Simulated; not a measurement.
# CH5FSi: single-point calculation

The run: single-point calculation of CH5FSi. Method and program: RKS wB97M-V/def2-TZVPP.

The geometry comes from this level: PBE0-D4/def2-TZVP.

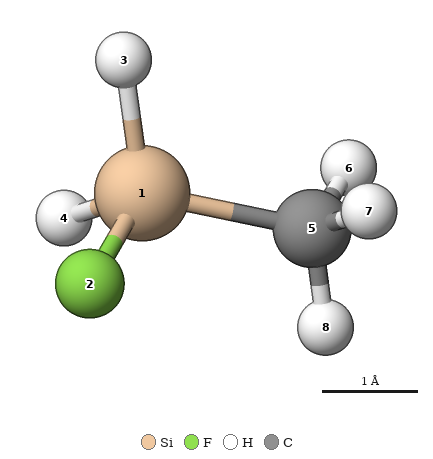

Figure 1. The structure as given in the input (ball-and-stick view, seen at a tilt; atoms are numbered from 1 in the order of the input). Bond lengths as drawn: C–H 1.09 Å, C–Si 1.85 Å, F–Si 1.60 Å and H–Si 1.48 Å.

## Input file
```yaml
crystal:
  periodic: [false, false, false]
  atoms:
    - {symbol: Si, position_ang: [-1.055188, -1.005839, 0.901953]}
    - {symbol: F, position_ang: [-0.688384, -2.297949, 0.024981]}
    - {symbol: H, position_ang: [-2.134069, -1.402485, 1.841895]}
    - {symbol: H, position_ang: [-1.560442, 0.032208, -0.031863]}
    - {symbol: C, position_ang: [0.454746, -0.427286, 1.807419]}
    - {symbol: H, position_ang: [0.216190, 0.458694, 2.402827]}
    - {symbol: H, position_ang: [0.827841, -1.199726, 2.483595]}
    - {symbol: H, position_ang: [1.253532, -0.162626, 1.111042]}
basis:
  gaussian: {orbitals: def2-TZVPP}
hamiltonian: {xc: {name: wB97M-V}}
```

Command:
```bash
dft run in.yaml --threads 8 --pin off --events-out ev --progress --plain --max-ram 19148MiB
```

## The program's output
```
Functional definition: wB97M-V
  name "wB97M-V"
  cite "Mardirossian & Head-Gordon, J. Chem. Phys. 144, 214110 (2016) doi:10.1063/1.4952647"
  cite "Becke, J. Chem. Phys. 107, 8554 (1997) doi:10.1063/1.475007"
  cite "Vydrov & Van Voorhis, J. Chem. Phys. 133, 244103 (2010) doi:10.1063/1.3521275"
  # Of w^i u^j: cxij and so on, Table III.
  parameter omega = 0.3/bohr
  parameter cx = 0.15
  parameter cx01 = 1.007
  parameter cx10 = 0.259
  parameter css00 = 0.443
  parameter css04 = -1.437
  parameter css10 = -4.535
  parameter css20 = -3.390
  parameter css43 = 4.278
  parameter cos00 = 1.000
  parameter cos10 = 1.358
  parameter cos20 = 2.924
  parameter cos21 = -8.812
  parameter cos60 = -1.390
  parameter cos61 = 9.142
  parameter b = 6.0
  parameter c = 0.01
  gx(w, u) = 1 - cx + cx01*u + cx10*w
  gss(w, u) = css00 + css04*u^4 + css10*w + css20*w^2 + css43*w^4*u^3
  gos(w, u) = cos00 + cos10*w + (cos20 + cos21*u)*w^2 + (cos60 + cos61*u)*w^6
  exchange = spin_sum(e_x_unif_sr(omega)*gx(b97_w, b97_u_x)) + cx*exact_x_sr(omega) + exact_x_lr(omega)
  correlation = spin_sum(e_c_pw_mod_same_spin*gss(b97_w, b97_u_same))
      + integral(e_c_pw_mod_opposite_spin*gos(b97_w_opposite, b97_u_opposite)) + vv10(b, c)
922 factors; their error is unknown
223 factors; integrals over basis functions are off by at most 1.0e-5 eV
mean field evaluation 1: about -11711.1451 eV, gradient 4.5e1 eV
mean field evaluation 2: about -11712.1154 eV, gradient 4.1e1 eV
mean field evaluation 4: about -11714.8099 eV, gradient 1.5e0 eV
mean field evaluation 8: about -11714.8264 eV, gradient 3.0e-2 eV
mean field evaluation 16: about -11714.8293 eV, gradient 3.4e-5 eV
mean field -11714.82929254 eV, -430.5120359042 hartree, gradient 3.4e-5 eV, S^2 0.000000; 0 other end points of the search recorded, 0 dependent functions left out
reference -11714.82933638 eV, -430.5120375153 hartree; 17, 17 occupied and 157, 157 virtual orbitals, 922 factors
Total energy: -11714.82933638 eV, -430.5120375153 hartree
```

## Results in brief

```csv
quantity,value
outcome,converged
total energy,−11714.8293 eV
SCF solution under orbital rotations,stable
hardware,"8 threads of AMD EPYC, 31 GiB of memory available, shared host"
wall time,0.85 s (CPU time 5.4 s)
peak memory,0.57 GiB
```
